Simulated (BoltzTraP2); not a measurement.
# SiC: S against the chemical potential

Moissanite 3C (SiC), cubic, space group F4̄3m (No. 216), with a = 4.358 Å. Bands from the unnamed code with r²SCAN, interpolated and summed by BoltzTraP2 with a constant relaxation time.

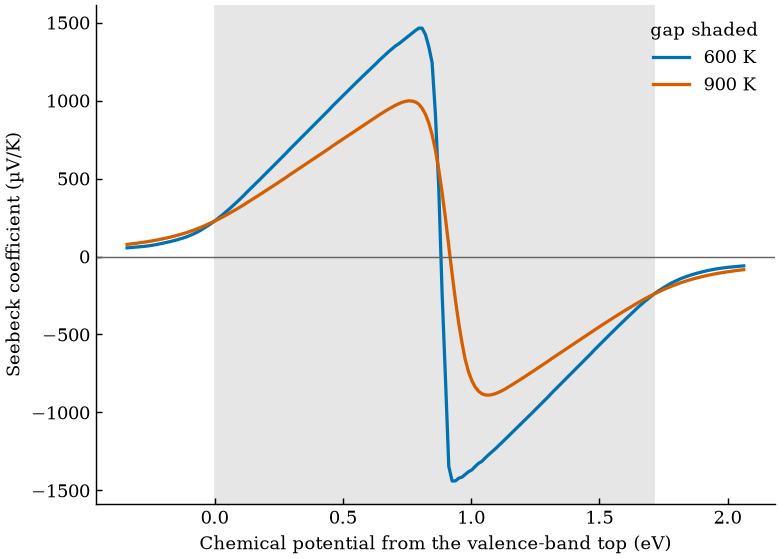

At 600 K S reaches 1465 µV/K on the hole side of the gap and −1440 µV/K on the electron side. It passes through zero at 0.88 eV, where the parts of holes and electrons cancel, close to the middle of the gap. The rule of Goldsmid and Sharp, E_g ≈ 2e|S|T at the largest |S|, gives 1.76 eV; the gap of these bands is 1.71 eV. r²SCAN tends to make gaps too small, and the peaks with them.

Unless a measurement is named, the values are calculated.

Wall times in the study that this comes from, which may hold more runs than are used here (r2SCAN, SiC, 2 atoms), all on 4 threads of Intel Xeon 6975P-C (Granite Rapids), shared host:

| program | run | k-mesh | cutoff | dense mesh | wall time |
| --- | --- | --- | --- | --- | --- |
| unnamed code | SCF | 10×10×10 | 500 eV | – | 0.53 s |
| unnamed code | SCF, dense-mesh levels and bands, from a saved state | 10×10×10 | 500 eV | 20×20×20 | 1.2 s |
| BoltzTraP2 | BoltzTraP2 interpolation and integration | – | – | 20×20×20 | 4.3 s |
